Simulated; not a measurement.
# BN: rattled cells, part 2 of 2

This session takes BN and sets out to see what random moves of the atoms cost.

DFT PBE, scalar-relativistic, plane waves, PAW.

## 11. At rms move = 0.116 Å

The input, input.yaml:

```yaml
crystal:
  lattice:
    - [2.588585914, -0.024881839, -0.030063485]
    - [-1.3158412618, 2.2240295681, 0.0678153963]
    - [-0.0497560677, 0.1008731414, 4.308984717]
  atoms:
    - { symbol: B, position: [0.654273896, 0.2998735266, 1.0054634505] }
    - { symbol: B, position: [0.2986001719, 0.6616837286, 0.5068169994] }
    - { symbol: "N", position: [0.7363083068, 0.3745095098, 0.6366640419] }
    - { symbol: "N", position: [0.3108176252, 0.663933235, 0.1010555082] }
basis:
  ecutwfc: 420
kpoints:
  mp_grid: { grid: [12, 12, 6] }
hamiltonian:
  xc: pbe
scf:
  occupations: { method: gaussian, width: 0.05 }
output:
  forces: true
  stress: true
  eigenvalues: true
```

Command:

```
$ dft run input.yaml --threads 2 --pin off --max-ram 5120MiB --backend cpu --events-out ev --progress --plain --runs-dir out
```

The program printed, shortened:

```text
Warning: RAYON_NUM_THREADS=2 ignored (pool sized by the plan → 2); use --threads N
[...]
Pseudopotentials: kind: paw
Pseudopotential: B, paw, valence charge 3, recommended cutoff 420 eV (normal), B.paw
Pseudopotential: N, paw, valence charge 5, recommended cutoff 420 eV (normal), N.paw
Functional definition: PBE
[...]
Crystal: 4 atoms, lattice volume = 24.649 Å³
Basis set: ecut = 420 eV, 497 PW (Γ), exchange–correlation on 36×36×60 points (8 copies of the dense FFT grid, shifted against one another)
Bands: 12, of which v1, the nominal top of the filled ones, is band 8 counted from 1 (7 counted from 0)
Symmetry: 1 space group operations
Space group: P1 (ITA 1), of the structure as read, at distance tolerance 2.9e-5 Å
k-points: 436 of 864 (time reversal used)
[...]
SCF iter   1: F=—  HF=-1083.221042 eV  |F-HF|=—  |Δ(HF+E_count)|=         —  Δρ=3.69e-3  dr2=2.12e-3  ethr=1.77e-3  ⟨swp⟩=5.9  Hψ=28799  notcnv=0
[...]
SCF iter   6: F=-1083.221868 eV  HF=-1083.221868 eV  |F-HF|=3.13e-10  |Δ(HF+E_count)|=   3.24e-8  Δρ=1.55e-6  dr2=2.86e-10  ethr=1.08e-10  ⟨swp⟩=1.8  Hψ=16653  notcnv=0
[...]
SCF converged after 6 iterations
Free energy (F): -1083.221868 eV
[...]
E sigma→0 (E₀):  -1083.221868 eV
Fermi energy:    13.510900 eV
[...]
--- Forces (eV/Å), atoms counted from 1 ---
  atom   1  B     -0.63983385     2.73514700    -1.86052644
  atom   2  B      5.33668727     2.88096003    -1.76008761
  atom   3  N     -5.96312733    -3.59675396    -0.69637199
  atom   4  N      1.26628069    -2.01934599     4.31698355
[...]
--- Stress (GPa, compression-positive) ---
        8.348956      17.273114      -0.691212
       17.273076      13.416066     -18.265278
       -0.691206     -18.265262      -3.534405
  P = ⅓ Tr σ = 6.0769 GPa (60.769 kbar)
--- Band table (eV; the first three rows and the last of 436) ---
  k-point 0: bands = ["-9.4086", "-5.5180", "0.1831", "7.3828", "8.4776", "10.0899", "11.1574", "11.2927", "17.7261", "17.8502", "18.8344", "19.3283"]
[...]
```

It took 9.3 s on 2 threads of Intel Xeon Platinum 8259CL at 2.50GHz (Skylake/Cascade Lake), shared host; peak memory 0.49 GiB.

## 12. rms move = 0.468 Å

The input, input.yaml:

```yaml
crystal:
  lattice:
    - [2.5539396017, 0.0, 0.0]
    - [-1.2769698009, 2.2117765748, 0.0]
    - [0.0, 0.0, 4.226855]
  atoms:
    - { symbol: B, position: [0.455742736, 0.1641148803, 0.9517810955] }
    - { symbol: B, position: [0.384724227, 0.6005660083, 0.5377396989] }
    - { symbol: "N", position: [0.7990988453, 0.4604271736, 0.7254185768] }
    - { symbol: "N", position: [0.3604341917, 0.7748919379, 0.0350606288] }
basis:
  ecutwfc: 420
kpoints:
  mp_grid: { grid: [12, 12, 6] }
hamiltonian:
  xc: pbe
scf:
  occupations: { method: gaussian, width: 0.05 }
output:
  forces: true
  stress: true
  eigenvalues: true
```

Command:

```
$ dft run input.yaml --threads 2 --pin off --max-ram 5120MiB --backend cpu --events-out ev --progress --plain --runs-dir out
```

The program printed, shortened:

```text
Warning: RAYON_NUM_THREADS=2 ignored (pool sized by the plan → 2); use --threads N
[...]
[... 4 set-up lines as earlier in the session ...]
[...]
Crystal: 4 atoms, lattice volume = 23.876 Å³
Basis set: ecut = 420 eV, 465 PW (Γ), exchange–correlation on 36×36×60 points (8 copies of the dense FFT grid, shifted against one another)
Bands: 12, of which v1, the nominal top of the filled ones, is band 8 counted from 1 (7 counted from 0)
[... 2 set-up lines as earlier in the session ...]
k-points: 436 of 864 (time reversal used)
[...]
SCF iter   1: F=—  HF=-1065.418312 eV  |F-HF|=—  |Δ(HF+E_count)|=         —  Δρ=3.00e-2  dr2=2.13e-1  ethr=1.77e-3  ⟨swp⟩=6.8  Hψ=33733  notcnv=0
[...]
SCF iter   6: F=-1065.377901 eV  HF=-1065.377901 eV  |F-HF|=2.75e-10  |Δ(HF+E_count)|=   4.26e-7  Δρ=1.42e-5  dr2=2.69e-8  ethr=6.25e-10  ⟨swp⟩=6.9  Hψ=27397  notcnv=0
[...]
SCF converged after 6 iterations
Free energy (F): -1065.377901 eV
[...]
E sigma→0 (E₀):  -1065.377821 eV
Entropy (-TS):   -0.000161 eV (-0.040 meV/atom)
Fermi energy:    12.376152 eV
[...]
--- Forces (eV/Å), atoms counted from 1 ---
  atom   1  B    -16.73183064    49.37250396   -11.42931222
  atom   2  B     -1.50824925     0.95065637    -0.58596934
  atom   3  N      1.42080162     1.80436641   -20.17134117
  atom   4  N     16.81916854   -52.12730982    32.18628864
[...]
--- Stress (GPa, compression-positive) ---
       80.492764     -39.916712      32.631366
      -39.916763     391.404474    -123.414356
       32.631437    -123.414396     166.471924
  P = ⅓ Tr σ = 212.7897 GPa (2127.897 kbar)
--- Band table (eV; the first three rows and the last of 436) ---
  k-point 0: bands = ["-11.3059", "-4.7337", "0.8172", "4.5326", "7.1043", "8.3735", "11.1601", "12.0425", "13.6643", "18.1507", "18.8243", "21.4479"]
[...]
```

It took 9.3 s on 2 threads of Intel Xeon Platinum 8259CL at 2.50GHz (Skylake/Cascade Lake), shared host; peak memory 0.49 GiB.

## 13. At rms move = 0.139 Å

The input, input.yaml:

```yaml
crystal:
  lattice:
    - [2.5857027429, 0.0296959383, -0.0017409507]
    - [-1.2671339346, 2.1955324012, -0.0148547864]
    - [-0.0028813314, -0.0300520414, 4.2052761726]
  atoms:
    - { symbol: B, position: [0.6863642198, 0.3685090331, 0.96305124] }
    - { symbol: B, position: [0.3507446086, 0.6725902978, 0.5140999182] }
    - { symbol: "N", position: [0.6624481397, 0.3669945875, 0.6425485207] }
    - { symbol: "N", position: [0.3004430318, 0.5919060816, 0.130300321] }
basis:
  ecutwfc: 420
kpoints:
  mp_grid: { grid: [12, 12, 6] }
hamiltonian:
  xc: pbe
scf:
  occupations: { method: gaussian, width: 0.05 }
output:
  forces: true
  stress: true
  eigenvalues: true
```

Command:

```
$ dft run input.yaml --threads 2 --pin off --max-ram 5120MiB --backend cpu --events-out ev --progress --plain --runs-dir out
```

The program printed, shortened:

```text
[...]
SCF converged after 7 iterations
Free energy (F): -1083.044676 eV
[...]
E sigma→0 (E₀):  -1083.044676 eV
Fermi energy:    13.951831 eV
[...]
--- Forces (eV/Å), atoms counted from 1 ---
  atom   1  B      0.05221317    -1.34398243     9.56836824
  atom   2  B     -2.04266633     0.35446491    -3.12237946
  atom   3  N      2.11259190    -1.20182427    -5.80638836
  atom   4  N     -0.12214975     2.19135256    -0.63959588
[...]
--- Stress (GPa, compression-positive) ---
       -1.176250     -11.772453       4.248177
      -11.772446      12.445081      -4.683651
        4.248179      -4.683651      33.601257
  P = ⅓ Tr σ = 14.9567 GPa (149.567 kbar)
--- Band table (eV; the first three rows and the last of 436) ---
  k-point 0: bands = ["-9.6421", "-4.8335", "-0.0270", "7.4664", "9.0260", "9.7204", "10.9793", "12.7927", "18.2686", "19.1146", "20.0778", "20.5687"]
[...]
```

Wall time 10 s (2 threads of Intel Xeon Platinum 8259CL at 2.50GHz (Skylake/Cascade Lake), shared host); peak memory 0.48 GiB.

## 14. Changed: xc_grid 1, mp_grid.shift [0.5, 0.5, 0.5]

input.yaml: that of step 13 with these lines changed.

```diff
@@ -12,4 +12,5 @@
   ecutwfc: 420
+  xc_grid: 1
 kpoints:
-  mp_grid: { grid: [12, 12, 6] }
+  mp_grid: { grid: [12, 12, 6], shift: [0.5, 0.5, 0.5] }
 hamiltonian:
@@ -20,3 +21,3 @@
   forces: true
+  eigenvalues: true
   stress: true
-  eigenvalues: true
```

Command:

```
$ dft run input.yaml --threads 2 --pin off --max-ram 5120MiB --backend cpu --events-out ev --progress --plain --runs-dir out
```

The program printed, shortened:

```text
Warning: RAYON_NUM_THREADS=2 ignored (pool sized by the plan → 2); use --threads N
[...]
[... 4 set-up lines as earlier in the session ...]
[...]
Crystal: 4 atoms, lattice volume = 24.030 Å³
Basis set: ecut = 420 eV, 475 PW (Γ)
Bands: 12, of which v1, the nominal top of the filled ones, is band 8 counted from 1 (7 counted from 0)
[... 2 set-up lines as earlier in the session ...]
k-points: 432 of 864 (time reversal used)
[...]
SCF iter   1: F=—  HF=-1083.045593 eV  |F-HF|=—  |Δ(HF+E_count)|=         —  Δρ=5.83e-3  dr2=7.59e-3  ethr=1.77e-3  ⟨swp⟩=6.1  Hψ=29181  notcnv=0
[...]
SCF iter   7: F=-1083.044693 eV  HF=-1083.044693 eV  |F-HF|=4.50e-9  |Δ(HF+E_count)|=   5.30e-8  Δρ=7.02e-6  dr2=4.20e-9  ethr=6.25e-10  ⟨swp⟩=4.3  Hψ=18178  notcnv=0
[...]
SCF converged after 7 iterations
Free energy (F): -1083.044693 eV
[...]
E sigma→0 (E₀):  -1083.044693 eV
Fermi energy:    14.000586 eV
[...]
--- Forces (eV/Å), atoms counted from 1 ---
  atom   1  B      0.05219072    -1.34392877     9.56821148
  atom   2  B     -2.04259252     0.35450908    -3.12227218
  atom   3  N      2.11256890    -1.20186200    -5.80628696
  atom   4  N     -0.12217579     2.19132441    -0.63951621
[...]
--- Stress (GPa, compression-positive) ---
       -1.176566     -11.771767       4.248416
      -11.771760      12.445070      -4.683132
        4.248418      -4.683133      33.605755
  P = ⅓ Tr σ = 14.9581 GPa (149.581 kbar)
--- Band table (eV; the first three rows and the last of 432) ---
  k-point 0: bands = ["-9.5055", "-4.8958", "0.3014", "7.2775", "8.5144", "9.4388", "10.7617", "12.4843", "18.3035", "19.1878", "20.1299", "20.8639"]
[...]
```

It took 11 s on 2 threads of Intel Xeon Platinum 8259CL at 2.50GHz (Skylake/Cascade Lake), shared host; peak memory 0.48 GiB.

| run | ending | energy change | pressure (GPa) | gap (eV) | force (eV/Å) | cycles | time |
| --- | --- | --- | --- | --- | --- | --- | --- |
| step 13 | converged | 0 | 15.0 | 2.32 | 9.66 | 7 | 10 s |
| variant | converged | 0.0 meV/atom | 15.0 | 2.51 | 9.66 | 7 | 11 s |

Changing the numerical grids and k-point mesh moves the energy by 0.0 meV/atom, and the gap on the mesh goes from 2.32 to 2.51 eV. A gap read on a mesh depends on which points the mesh holds, and a coarse mesh shifts the density too.

## 15. Results of the scan

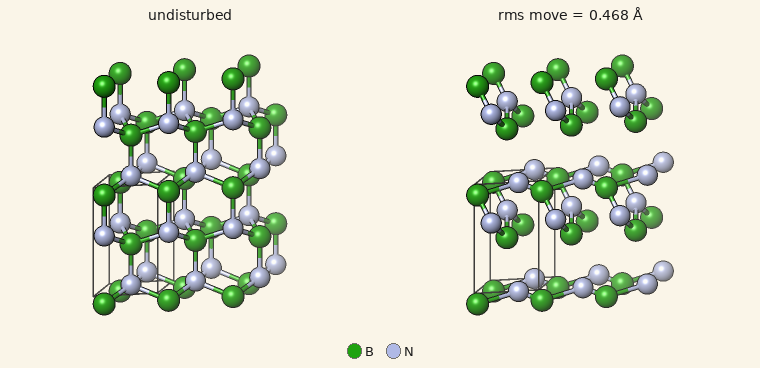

The undisturbed cell and the costliest point of the scan, at one scale, with neighbouring cells.

Collected from the runs (energy zero: the undisturbed cell):

| rms move (Å) | ΔE (meV/atom) | largest force (eV/Å) | shortest distance (Å) | pressure (GPa) | gap on the mesh (eV) |
| --- | --- | --- | --- | --- | --- |
| 0.000 | 0.0 | 0.02 | 1.57 | 0.0 | 5.21 |
| 0.072 | 140.5 | 2.78 | 1.48 | -5.8 | 3.65 |
| 0.077 | 120.5 | 3.95 | 1.47 | 18.6 | 3.55 |
| 0.116 | 315.2 | 7.00 | 1.36 | 6.1 | 4.44 |
| 0.139 | 359.5 | 9.66 | 1.35 | 15.0 | 2.32 |
| 0.175 | 658.4 | 10.60 | 1.38 | 12.6 | 3.33 |
| 0.385 | 1420.5 | 19.76 | 1.17 | 58.4 | 0.26 |
| 0.417 | 4468.9 | 55.99 | 0.98 | 231.2 | 1.47 |
| 0.468 | 4776.2 | 63.53 | 0.96 | 212.8 | 0.00 |

Where the gap reads zero, the mesh chosen for the insulator is on the coarse side.

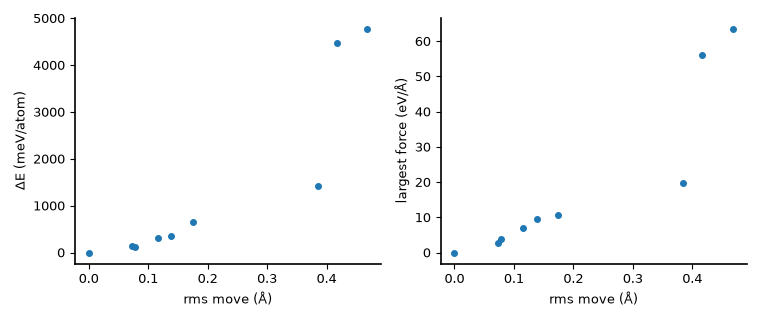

ΔE and largest force along the scan.

## 16. Summary of results

What follows sums up all 2 parts.

| quantity | value |
| --- | --- |
| costliest cell | 4776.2 meV/atom at an rms move of 0.468 Å |
| step 6, run with symmetry.detect false, dispersion d4 (against step 5) | -230.0 meV/atom; the pressure goes from -5.8 to -11.1 GPa |
| step 9, run with accuracy high, ecutwfc left out (against step 8) | 0.0 meV/atom |
| step 14, run with xc_grid 1, mp_grid.shift [0.5, 0.5, 0.5] (against step 13) | 0.0 meV/atom; the gap on the mesh goes from 2.32 to 2.51 eV |

The cost runs from 120.5 to 4776.2 meV/atom. Energy over the square of the rms move lies between 9.6 and 26.7 eV/Å² per atom; a harmonic solid under isotropic random moves would keep it roughly constant, while strain and close contacts change it. The gap on the mesh, 5.21 eV at the start, reads zero at rms move = 0.468. The final runs have no spin polarisation, so no magnetic state was tried and one may lie lower. Where forces pass 15 eV/Å atoms stand far too close, the PAW spheres overlap strongly and those numbers are rough.
